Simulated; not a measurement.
# Single-point calculation, with input and output: AlH3Se

AlH3Se, computed with RKS wB97X-V/def2-TZVPP.

The geometry comes from this level: PBE0-D4/def2-TZVP.

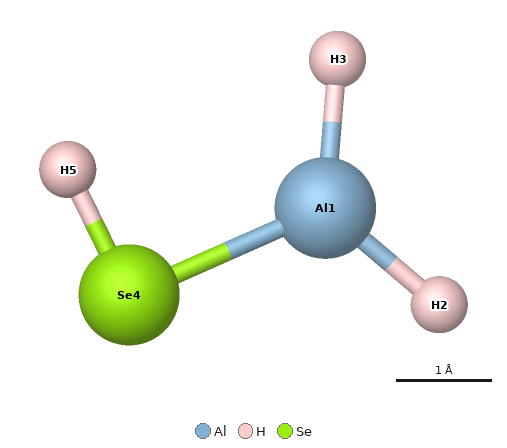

Figure 1. The input geometry (ball-and-stick view, seen at a tilt; atoms are numbered from 1 in the order of the input). Sticks mark near contacts. Bond lengths as drawn: Al–H 1.58 Å, Al–Se 2.31 Å and H–Se 1.47 Å.

**Input file**
```yaml
crystal:
  periodic: [false, false, false]
  atoms:
    - {symbol: Al, position_ang: [-1.069918, -0.532136, -0.120040]}
    - {symbol: H, position_ang: [-1.502231, -0.466261, -1.637673]}
    - {symbol: H, position_ang: [-1.739834, 0.308018, 1.038527]}
    - {symbol: Se, position_ang: [0.668084, -1.972534, 0.390028]}
    - {symbol: H, position_ang: [0.613667, -1.624311, 1.816165]}
basis:
  gaussian: {orbitals: def2-TZVPP}
hamiltonian: {xc: {name: wB97X-V}}
```

Command:
```bash
dft run in.yaml --threads 4 --pin off --events-out ev --progress --plain --max-ram 9574MiB
```

**Output**
```
Functional definition: wB97X-V
  name "wB97X-V"
  cite "Mardirossian & Head-Gordon, Phys. Chem. Chem. Phys. 16, 9904 (2014) doi:10.1039/C3CP54374A"
  cite "Becke, J. Chem. Phys. 107, 8554 (1997) doi:10.1063/1.475007"
  cite "Vydrov & Van Voorhis, J. Chem. Phys. 133, 244103 (2010) doi:10.1063/1.3521275"
  parameter omega = 0.3/bohr
  parameter cx = 0.167
  parameter cx1 = 0.603
  parameter cx2 = 1.194
  parameter css0 = 0.556
  parameter css1 = -0.257
  parameter cos0 = 1.219
  parameter cos1 = -1.850
  parameter b = 6.0
  parameter c = 0.01
  exchange = spin_sum(e_x_unif_sr(omega)*poly(b97_u_x, 1 - cx, cx1, cx2)) + cx*exact_x_sr(omega) + exact_x_lr(omega)
  correlation = spin_sum(e_c_pw_same_spin*poly(b97_u_same, css0, css1))
      + integral(e_c_pw_opposite_spin*poly(b97_u_opposite, cos0, cos1)) + vv10(b, c)
874 factors; their error is unknown
187 factors; integrals over basis functions are off by at most 1.3e-5 eV
mean field evaluation 1: about -71988.4729 eV, gradient 1.2e1 eV
mean field evaluation 2: about -71988.9145 eV, gradient 4.9e0 eV
mean field evaluation 4: about -71988.9906 eV, gradient 6.5e-1 eV
mean field evaluation 8: about -71989.2645 eV, gradient 3.0e-1 eV
mean field evaluation 16: about -71989.2646 eV, gradient 3.7e-5 eV
mean field -71989.26458072 eV, -2645.5566772652 hartree, gradient 3.7e-5 eV, S^2 0.000000; 0 other end points of the search recorded, 0 dependent functions left out
reference -71989.26457884 eV, -2645.5566771964 hartree; 25, 25 occupied and 107, 107 virtual orbitals, 874 factors
Total energy: -71989.26457884 eV, -2645.5566771964 hartree
```

**Results in brief**

- outcome: converged
- total energy: −71989.2646 eV
- SCF solution under orbital rotations: stable
- hardware: 4 threads of Intel Xeon @ 2.60GHz, 23 GiB of memory available, shared host
- wall time: 1.9 s (CPU time 6.7 s)
- peak memory: 0.47 GiB
